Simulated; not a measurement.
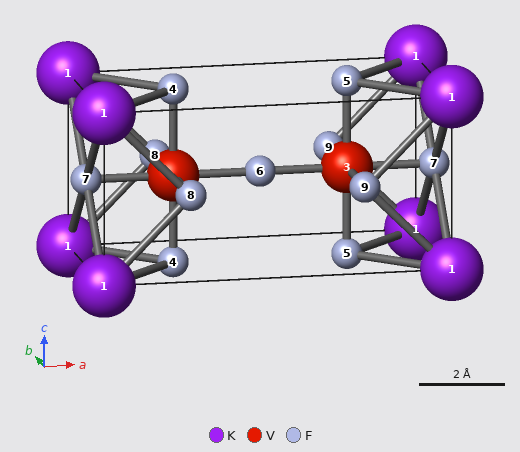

**Figure 1.** The input geometry (ball-and-stick view of the cell of the calculation, seen slightly off an axis; atoms are numbered from 1 in the order of the input).

## Geometry relaxation of KV2F6 (part 1 of 3)

- system: KV2F6 (P4/mmm, 9 atoms in the cell)
- method: DFT PBE+U+D3(BJ), scalar-relativistic, plane waves, PAW, Ueff = 3.25 eV on V d, spin-polarised

The structure derives from an entry of the Crystallography Open Database. It belongs to a series of runs on one base structure; here: 1 of 2 K taken out, relaxed. Figures and captions count atoms from 1; the log counts them from 0 in places.

### Input file
```yaml
crystal:
  lattice:
    - [8.3664296994, 0.0, 0.0]
    - [0.0, 4.1832148497, 0.0]
    - [0.0, 0.0, 4.1832148497]
  atoms:
    - { symbol: K, position: [0.0, 0.0, 0.0] }
    - { symbol: V, position: [0.25, 0.5, 0.5], spin: 2.19 }
    - { symbol: V, position: [0.75, 0.5, 0.5], spin: 2.19 }
    - { symbol: F, position: [0.25, 0.5, 0.0] }
    - { symbol: F, position: [0.75, 0.5, 0.0] }
    - { symbol: F, position: [0.5, 0.5, 0.5] }
    - { symbol: F, position: [0.0, 0.5, 0.5] }
    - { symbol: F, position: [0.25, 0.0, 0.5] }
    - { symbol: F, position: [0.75, 0.0, 0.5] }
basis:
  ecutwfc: 420
kpoints:
  mp_grid: { grid: [2, 4, 4] }
hamiltonian:
  xc: pbe
  dispersion: d3bj
  hubbard: { sites: [{ species: V, l: d, u_eff: 3.25 }] }
scf:
  occupations: { method: gaussian, width: 0.1 }
output:
  forces: true
  stress: true
  eigenvalues: true
  populations: true
magnetization:
  spin_polarized: true
relax:
  adjacent_minimum: "off"
  f_tol: 0.0325
  max_steps: 70
  cell: { stress_tol: 0.24 }
```

Launched with:
```bash
dft run input.yaml --threads 2 --pin off --max-ram 5120MiB --backend cpu --events-out ev --progress --plain --runs-dir out
```

### Output
```
K: projections on atomic orbitals take those of the free atom [Ne] 3s2 3p6 4s1, of charge +0.00 (hamiltonian.pseudopotentials.projection_atoms); the dataset's partial waves leave at most 2.3e-7 of an orbital's norm unspanned inside its sphere
V: projections on atomic orbitals take those of the free atom [Ne] 3s2 3p6 3d3 4s2, of charge +0.00 (hamiltonian.pseudopotentials.projection_atoms); the dataset's partial waves leave at most 5.8e-7 of an orbital's norm unspanned inside its sphere
F: projections on atomic orbitals take those of the free atom [He] 2s2 2p5, of charge +0.00 (hamiltonian.pseudopotentials.projection_atoms); the dataset's partial waves leave at most 1.6e-8 of an orbital's norm unspanned inside its sphere
Engine: dft, x86_64-unknown-linux-gnu
Pseudopotentials: kind: paw
Pseudopotential: K, paw, valence charge 9, recommended cutoff 420 eV (normal), K.paw
Pseudopotential: V, paw, valence charge 13, recommended cutoff 420 eV (normal), V.paw
Pseudopotential: F, paw, valence charge 7, recommended cutoff 420 eV (normal), F.paw
Functional definition: PBE
  parameter kappa = 0.804
  parameter beta = 0.06672455060314922
  exchange = pbe_x(kappa = kappa, mu = beta*pi^2/3)
  correlation = pbe_c(beta = beta)
Crystal: 9 atoms, lattice volume = 146.407 Å³
Basis set: ecut = 420 eV, 2787 PW (Γ), exchange–correlation on 120×60×60 points (8 copies of the dense FFT grid, shifted against one another)
Bands: 50, of which v1, the nominal top of the filled ones, is band 39 counted from 1 (38 counted from 0)
Symmetry: 16 space group operations
Space group: P4/mmm (ITA 123), of the structure as read, at distance tolerance 5.3e-5 Å
Magnetic group: BNS 123.339 (UNI 999), of the structure as read, at distance tolerance 5.3e-5 Å
k-points: 12 of 32
Non-local potential: K, projectors of the file, l = 0: 3, l = 1: 2, l = 2: 2
Non-local potential: V, projectors of the file, l = 0: 3, l = 1: 2, l = 2: 3, l = 3: 1
Non-local potential: F, projectors of the file, l = 0: 2, l = 1: 2, l = 2: 1
PAW form: soft (Blöchl's): semilocal exchange-correlation on the pseudo side does not see the compensation charge
PAW one-centre angular grid: K, 110 points (default); XC on 64 Gauss nodes
PAW one-centre angular grid: V, 590 points (default); XC on 64 Gauss nodes
PAW one-centre angular grid: F, 110 points (default); XC on 64 Gauss nodes
Initial density: superposition of atomic densities (chi_scale 0.1, normalization cell, long waves kept (reshape's long-wave potential 0.90 eV rms))
Starting moments: Σ|m| = 4.38 μB on 2 of 9 sites
Initial wavefunctions: pseudopotential atomic-orbital guess
Functional: x = pbe(κ = 0.804, μ = 0.2195149727645171), c = pbe(β = 0.06672455060314922)
SCF iter   1: F=—  HF=-12239.430395 eV  |F-HF|=—  |Δ(HF+E_count)|=         —  Δρ=2.59e-1 (↑2.59e-1 ↓1.73e-1)  dr2=3.47e2  dr2_m=5.70e0  M=7.315 μB ∫|m|=7.906 μB  β_m=1.00  ethr=3.10e-3  ⟨swp⟩=8.8  Hψ=5057  notcnv=0
preconditioner: auto → Kerker (q_TF=auto, 2.451 Å⁻¹)  [metal: Δε(μ)=0.089 eV  Ē_g=10.602 eV  σ=0.100 eV  W_gap=0.42  n_scr=38 (ndim 8)  ℏωp=23.6 eV  f_vac=0.139  D(μ)=5.12/eV (n_scr^D=38)]
spin=Collinear: Kerker preconditioning applied to the charge; magnetization (m = ρ↑ − ρ↓) channel mixes plain (no charge-response kernel on spin).
SCF iter   2: F=—  HF=-12222.395623 eV  |F-HF|=—  |Δ(HF+E_count)|=    1.70e1  Δρ=9.30e-2 (↑9.30e-2 ↓6.40e-2)  dr2=2.03e1  dr2_m=1.43e0  M=5.000 μB ∫|m|=5.266 μB  β_m=0.30  ethr=3.10e-3  ⟨swp⟩=4.5  Hψ=3985  notcnv=0  defer=89
preconditioner: auto → Resta (q_TF=auto, 2.451 Å⁻¹)  ε∞=4.1  [insulator: Δε(μ)=0.126 eV  Ē_g=12.969 eV  σ=0.100 eV  W_gap=0.60  n_scr=38 (ndim 8)  ℏωp=22.8 eV  f_vac=0.121  D(μ)=4.85/eV (n_scr^D=38)  ε∞_Penn≈4.1]
spin=Collinear: Resta preconditioning applied to the charge; magnetization (m = ρ↑ − ρ↓) channel mixes plain (no charge-response kernel on spin).
SCF iter   3: F=—  HF=-12219.317545 eV  |F-HF|=—  |Δ(HF+E_count)|=    3.08e0  Δρ=5.57e-2 (↑5.57e-2 ↓3.55e-2)  dr2=7.71e0  dr2_m=6.76e-1  M=5.000 μB ∫|m|=5.267 μB  β_m=1.00  ethr=3.10e-3  ⟨swp⟩=2.9  Hψ=2339  notcnv=0  defer=109
SCF iter   4: F=—  HF=-12218.065882 eV  |F-HF|=—  |Δ(HF+E_count)|=    1.25e0  Δρ=1.47e-2 (↑1.47e-2 ↓1.33e-2)  dr2=7.63e-1  dr2_m=1.18e-2  M=5.000 μB ∫|m|=5.325 μB  β_m=1.00  ethr=3.10e-3  ⟨swp⟩=3.8  Hψ=2790  notcnv=0  defer=93
SCF iter   5: F=—  HF=-12218.290568 eV  |F-HF|=—  |Δ(HF+E_count)|=   2.25e-1  Δρ=9.27e-3 (↑9.27e-3 ↓7.29e-3)  dr2=3.58e-1  dr2_m=3.74e-3  M=5.000 μB ∫|m|=5.298 μB  β_m=0.30  ethr=9.91e-4  ⟨swp⟩=2.7  Hψ=2191  notcnv=0  defer=92
SCF iter   6: F=—  HF=-12218.385450 eV  |F-HF|=—  |Δ(HF+E_count)|=   9.49e-2  Δρ=4.14e-3 (↑4.14e-3 ↓2.99e-3)  dr2=4.48e-2  dr2_m=3.41e-3  M=5.000 μB ∫|m|=5.288 μB  β_m=0.30  ethr=4.65e-4  ⟨swp⟩=2.2  Hψ=2100  notcnv=0  defer=91
Mixer restart at iter 6: flushing history
spin-set hold released at iteration 6 (site moments contracting): the magnetisation degrees of freedom join the quasi-Newton model from the next iteration; the mixer history was flushed
SCF iter   7: F=—  HF=-12218.491642 eV  |F-HF|=—  |Δ(HF+E_count)|=   1.06e-1  Δρ=4.68e-3 (↑4.68e-3 ↓2.17e-3)  dr2=3.56e-2  dr2_m=7.11e-3  M=5.000 μB ∫|m|=5.280 μB  β_m=0.65  ethr=5.82e-5  ⟨swp⟩=2.0  Hψ=1348  notcnv=0  defer=91
SCF iter   8: F=—  HF=-12218.689556 eV  |F-HF|=—  |Δ(HF+E_count)|=   1.98e-1  Δρ=2.29e-3 (↑2.29e-3 ↓1.50e-3)  dr2=8.05e-3  dr2_m=2.43e-3  M=5.000 μB ∫|m|=5.240 μB  β_m=0.77  ethr=4.62e-5  ⟨swp⟩=2.2  Hψ=2152  notcnv=0  defer=91
Mixer restart at iter 8: flushing history
SCF iter   9: F=—  HF=-12216.295682 eV  |F-HF|=—  |Δ(HF+E_count)|=         —  Δρ=8.61e-4 (↑8.61e-4 ↓6.16e-4)  dr2=2.33e-3  dr2_m=1.03e-4  M=5.000 μB ∫|m|=5.221 μB  β_m=1.00  ethr=1.05e-5  ⟨swp⟩=2.5  Hψ=2304  notcnv=0  defer=91
Mixer restart at iter 9: flushing history
SCF iter  10: F=—  HF=-12218.698457 eV  |F-HF|=—  |Δ(HF+E_count)|=    2.40e0  Δρ=8.41e-4 (↑5.67e-4 ↓8.41e-4)  dr2=1.55e-3  dr2_m=5.54e-5  M=5.000 μB ∫|m|=5.219 μB  β_m=0.77  ethr=6.49e-5  ⟨swp⟩=1.6  Hψ=1583  notcnv=0  defer=89
SCF iter  11: F=—  HF=-12218.698392 eV  |F-HF|=—  |Δ(HF+E_count)|=   6.58e-5  Δρ=6.14e-4 (↑6.14e-4 ↓4.24e-4)  dr2=1.03e-3  dr2_m=1.55e-5  M=5.000 μB ∫|m|=5.216 μB  β_m=0.63  ethr=2.01e-6  ⟨swp⟩=2.0  Hψ=1939  notcnv=0  defer=89
SCF iter  12: F=—  HF=-12219.794367 eV  |F-HF|=—  |Δ(HF+E_count)|=         —  Δρ=2.68e-2 (↑2.68e-2 ↓8.95e-4)  dr2=4.29e-1  dr2_m=2.42e-1  M=5.000 μB ∫|m|=5.273 μB  β_m=1.00  ethr=1.33e-6  ⟨swp⟩=2.1  Hψ=1724  notcnv=0  defer=89
Mixer restart at iter 12: flushing history
SCF iter  13: F=—  HF=-12218.627262 eV  |F-HF|=—  |Δ(HF+E_count)|=    1.17e0  Δρ=9.34e-3 (↑9.34e-3 ↓7.50e-3)  dr2=2.35e-1  dr2_m=3.14e-3  M=5.000 μB ∫|m|=5.242 μB  β_m=0.63  ethr=6.49e-5  ⟨swp⟩=3.0  Hψ=2682  notcnv=0  defer=98
SCF iter  14: F=—  HF=-12218.597019 eV  |F-HF|=—  |Δ(HF+E_count)|=   3.02e-2  Δρ=6.50e-3 (↑6.50e-3 ↓4.41e-3)  dr2=1.23e-1  dr2_m=1.88e-3  M=5.000 μB ∫|m|=5.293 μB  β_m=0.51  ethr=6.49e-5  ⟨swp⟩=3.0  Hψ=2480  notcnv=0  defer=89
SCF iter  15: F=—  HF=-12219.912274 eV  |F-HF|=—  |Δ(HF+E_count)|=         —  Δρ=2.60e-2 (↑2.60e-2 ↓1.07e-3)  dr2=3.59e-1  dr2_m=2.25e-1  M=5.000 μB ∫|m|=5.226 μB  β_m=1.00  ethr=6.49e-5  ⟨swp⟩=2.0  Hψ=2047  notcnv=0  defer=88
Mixer restart at iter 15: flushing history
SCF iter  16: F=—  HF=-12218.727119 eV  |F-HF|=—  |Δ(HF+E_count)|=    1.19e0  Δρ=6.45e-3 (↑5.84e-3 ↓6.45e-3)  dr2=1.12e-1  dr2_m=1.38e-3  M=5.000 μB ∫|m|=5.216 μB  β_m=0.51  ethr=6.49e-5  ⟨swp⟩=3.0  Hψ=2480  notcnv=0  defer=88
SCF iter  17: F=—  HF=-12218.699878 eV  |F-HF|=—  |Δ(HF+E_count)|=   2.72e-2  Δρ=1.49e-3 (↑1.49e-3 ↓1.16e-3)  dr2=8.20e-3  dr2_m=3.11e-4  M=5.000 μB ∫|m|=5.219 μB  β_m=0.48  ethr=6.49e-5  ⟨swp⟩=2.0  Hψ=2243  notcnv=0  defer=94
SCF iter  18: F=—  HF=-12219.790469 eV  |F-HF|=—  |Δ(HF+E_count)|=         —  Δρ=2.64e-2 (↑2.64e-2 ↓1.10e-3)  dr2=3.96e-1  dr2_m=2.31e-1  M=5.000 μB ∫|m|=5.270 μB  β_m=1.00  ethr=1.06e-5  ⟨swp⟩=2.0  Hψ=1700  notcnv=0  defer=94
Mixer restart at iter 18: flushing history
SCF iter  19: F=—  HF=-12218.624429 eV  |F-HF|=—  |Δ(HF+E_count)|=    1.17e0  Δρ=9.07e-3 (↑9.07e-3 ↓7.28e-3)  dr2=2.22e-1  dr2_m=2.90e-3  M=5.000 μB ∫|m|=5.242 μB  β_m=0.48  ethr=6.49e-5  ⟨swp⟩=3.0  Hψ=2671  notcnv=0  defer=98
SCF iter  20: F=—  HF=-12218.574699 eV  |F-HF|=—  |Δ(HF+E_count)|=   4.97e-2  Δρ=2.59e-3 (↑2.59e-3 ↓1.73e-3)  dr2=2.12e-2  dr2_m=5.36e-4  M=5.000 μB ∫|m|=5.273 μB  β_m=0.44  ethr=6.49e-5  ⟨swp⟩=2.8  Hψ=2312  notcnv=0  defer=88
SCF iter  21: F=—  HF=-12218.570561 eV  |F-HF|=—  |Δ(HF+E_count)|=   4.14e-3  Δρ=7.07e-4 (↑7.07e-4 ↓6.32e-4)  dr2=2.01e-3  dr2_m=1.54e-4  M=5.000 μB ∫|m|=5.263 μB  β_m=0.72  ethr=2.76e-5  ⟨swp⟩=2.0  Hψ=1769  notcnv=0  defer=88
SCF iter  22: F=—  HF=-12218.570617 eV  |F-HF|=—  |Δ(HF+E_count)|=   5.58e-5  Δρ=5.41e-4 (↑5.41e-4 ↓4.54e-4)  dr2=1.04e-3  dr2_m=9.08e-6  M=5.000 μB ∫|m|=5.264 μB  β_m=0.59  ethr=2.61e-6  ⟨swp⟩=2.0  Hψ=1743  notcnv=0  defer=88
SCF iter  23: F=—  HF=-12218.570384 eV  |F-HF|=—  |Δ(HF+E_count)|=   2.33e-4  Δρ=1.00e-4 (↑1.00e-4 ↓8.27e-5)  dr2=6.31e-5  dr2_m=2.05e-6  M=5.000 μB ∫|m|=5.262 μB  β_m=0.78  ethr=1.35e-6  ⟨swp⟩=2.0  Hψ=1861  notcnv=0  defer=88
SCF iter  24: F=—  HF=-12218.570385 eV  |F-HF|=—  |Δ(HF+E_count)|=   9.36e-7  Δρ=5.18e-5 (↑5.18e-5 ↓3.08e-5)  dr2=8.73e-6  dr2_m=3.72e-7  M=5.000 μB ∫|m|=5.262 μB  β_m=0.83  ethr=8.19e-8  ⟨swp⟩=2.0  Hψ=1682  notcnv=0  defer=88
SCF iter  25: F=—  HF=-12219.915751 eV  |F-HF|=—  |Δ(HF+E_count)|=         —  Δρ=2.64e-2 (↑2.64e-2 ↓8.16e-4)  dr2=3.83e-1  dr2_m=2.34e-1  M=5.000 μB ∫|m|=5.227 μB  β_m=1.00  ethr=1.13e-8  ⟨swp⟩=2.3  Hψ=1727  notcnv=0  defer=88
Mixer restart at iter 25: flushing history
SCF iter  26: F=—  HF=-12218.725651 eV  |F-HF|=—  |Δ(HF+E_count)|=    1.19e0  Δρ=6.31e-3 (↑5.72e-3 ↓6.31e-3)  dr2=1.08e-1  dr2_m=1.45e-3  M=5.000 μB ∫|m|=5.216 μB  β_m=0.83  ethr=6.49e-5  ⟨swp⟩=3.0  Hψ=2427  notcnv=0  defer=88
SCF iter  27: F=—  HF=-12218.723754 eV  |F-HF|=—  |Δ(HF+E_count)|=   1.90e-3  Δρ=5.19e-3 (↑5.19e-3 ↓5.00e-3)  dr2=9.16e-2  dr2_m=8.61e-5  M=5.000 μB ∫|m|=5.221 μB  β_m=0.65  ethr=6.49e-5  ⟨swp⟩=3.0  Hψ=2348  notcnv=0  defer=95
SCF iter  28: F=—  HF=-12218.698407 eV  |F-HF|=—  |Δ(HF+E_count)|=   2.53e-2  Δρ=5.45e-4 (↑5.34e-4 ↓5.45e-4)  dr2=1.99e-3  dr2_m=8.09e-5  M=5.000 μB ∫|m|=5.217 μB  β_m=0.82  ethr=6.49e-5  ⟨swp⟩=2.0  Hψ=1995  notcnv=0  defer=93
SCF iter  29: F=—  HF=-12218.698109 eV  |F-HF|=—  |Δ(HF+E_count)|=   2.98e-4  Δρ=1.78e-4 (↑1.69e-4 ↓1.78e-4)  dr2=1.64e-4  dr2_m=1.15e-6  M=5.000 μB ∫|m|=5.216 μB  β_m=0.86  ethr=2.58e-6  ⟨swp⟩=2.0  Hψ=1826  notcnv=0  defer=93
SCF iter  30: F=—  HF=-12218.698112 eV  |F-HF|=—  |Δ(HF+E_count)|=   2.88e-6  Δρ=1.59e-4 (↑1.59e-4 ↓1.45e-4)  dr2=8.64e-5  dr2_m=6.00e-7  M=5.000 μB ∫|m|=5.216 μB  β_m=0.73  ethr=2.13e-7  ⟨swp⟩=2.0  Hψ=1806  notcnv=0  defer=93
SCF iter  31: F=—  HF=-12218.698095 eV  |F-HF|=—  |Δ(HF+E_count)|=   1.69e-5  Δρ=2.13e-5 (↑2.13e-5 ↓1.82e-5)  dr2=3.49e-6  dr2_m=2.74e-8  M=5.000 μB ∫|m|=5.216 μB  β_m=0.83  ethr=1.12e-7  ⟨swp⟩=2.0  Hψ=1789  notcnv=0  defer=93
SCF iter  32: F=—  HF=-12218.698096 eV  |F-HF|=—  |Δ(HF+E_count)|=         —  Δρ=1.19e-5 (↑1.19e-5 ↓1.14e-5)  dr2=5.93e-7  dr2_m=9.82e-9  M=5.000 μB ∫|m|=5.216 μB  β_m=1.00  ethr=4.53e-9  ⟨swp⟩=2.0  Hψ=1628  notcnv=0  defer=93
Mixer restart at iter 32: flushing history
SCF iter  33: F=—  HF=-12216.540922 eV  |F-HF|=—  |Δ(HF+E_count)|=         —  Δρ=1.88e-2 (↑1.88e-2 ↓1.17e-5)  dr2=2.44e-1  dr2_m=1.19e-1  M=5.000 μB ∫|m|=5.371 μB  ethr=6.49e-5  ⟨swp⟩=1.5  Hψ=1525  notcnv=0  defer=94
Mixer restart at iter 33: flushing history
SCF iter  34: F=—  HF=-12218.698096 eV  |F-HF|=—  |Δ(HF+E_count)|=         —  Δρ=1.29e-5 (↑1.29e-5 ↓1.21e-5)  dr2=6.91e-7  dr2_m=1.14e-8  M=5.000 μB ∫|m|=5.216 μB  β_m=0.83  ethr=7.70e-10  ⟨swp⟩=3.6  Hψ=3281  notcnv=0  defer=80
SCF iter  35: F=—  HF=-12218.698096 eV  |F-HF|=—  |Δ(HF+E_count)|=   1.13e-7  Δρ=1.16e-5 (↑1.16e-5 ↓1.01e-5)  dr2=4.58e-7  dr2_m=3.67e-9  M=5.000 μB ∫|m|=5.216 μB  β_m=0.69  ethr=7.70e-10  ⟨swp⟩=2.0  Hψ=2272  notcnv=0  defer=80
iter 36 did not close the SCF: its close was put off until two iterations running show no level that it waits for move by more than its bar (scf_convergence_deferred on its scf_iter line)
SCF iter  36: F=-12218.698096 eV  HF=-12218.698096 eV  |F-HF|=1.14e-8  |Δ(HF+E_count)|=   9.14e-8  Δρ=2.78e-6 (↑2.41e-6 ↓2.78e-6)  dr2=5.46e-8  dr2_m=3.90e-10  M=5.000 μB ∫|m|=5.216 μB  β_m=0.84  ethr=1.30e-10  ⟨swp⟩=9.2  Hψ=5176  notcnv=0
iter 37 did not close the SCF: its close was put off until two iterations running show no level that it waits for move by more than its bar (scf_convergence_deferred on its scf_iter line)
SCF iter  37: F=-12218.698096 eV  HF=-12218.698096 eV  |F-HF|=5.81e-9  |Δ(HF+E_count)|=   2.44e-8  Δρ=1.58e-6 (↑1.58e-6 ↓1.47e-6)  dr2=9.65e-9  dr2_m=7.22e-11  M=5.000 μB ∫|m|=5.216 μB  β_m=0.72  ethr=7.09e-11  ⟨swp⟩=3.0  Hψ=3782  notcnv=0
SCF iter  38: F=-12218.698096 eV  HF=-12218.698096 eV  |F-HF|=4.37e-10  |Δ(HF+E_count)|=   1.46e-9  Δρ=3.26e-7 (↑3.26e-7 ↓2.87e-7)  dr2=6.61e-10  dr2_m=1.13e-11  M=5.000 μB ∫|m|=5.216 μB  ethr=1.25e-11  ⟨swp⟩=1.5  Hψ=3223  notcnv=0
```

The PBE+U+D3(BJ) cell relaxation behind this (9 atoms in its input) took 53 s of wall time on 2 threads of Intel Xeon Platinum 8375C (Ice Lake), with a peak memory of 0.69 GiB. The host was shared with other jobs. The program was a development build.
